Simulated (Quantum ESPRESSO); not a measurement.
# Counting the atoms in a cell of WB

WB, orthorhombic, space group Cmcm (No. 63); a = 3.148 Å, b = 8.452 Å and c = 3.077 Å. This is the relaxed structure, by PBEsol in Quantum ESPRESSO.

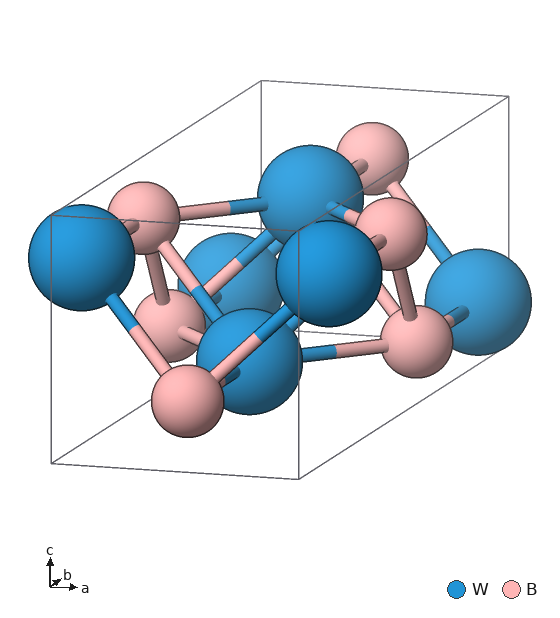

The picture shows more atoms than one cell owns: a corner is shared by eight cells, an edge by four and a face by two. That gives:

| element | place | drawn | share of each | atoms |
| --- | --- | --- | --- | --- |
| W | on a face | 4 | 1/2 | 2 |
| W | inside | 2 | 1 | 2 |
| B | on a face | 4 | 1/2 | 2 |
| B | inside | 2 | 1 | 2 |

So the cell holds 4 W and 4 B, which is four formula units of WB.

Its volume is 81.89 Å³ and the atoms in it weigh 778.60 u, so the density is 778.60 × 1.6605 / 81.89 = 15.79 g/cm³.

The run says nothing on whether this crystal structure is the stable one.

Measured cost: 2.9 min on 4 MPI ranks of Arm Neoverse V2, shared host (Quantum ESPRESSO's pw.x, cell relaxation, PBEsol, BW, 4 atoms, k-mesh 10×10×10, cutoff 612.3 eV).

[This study's Quantum ESPRESSO runs used version 7.5.]
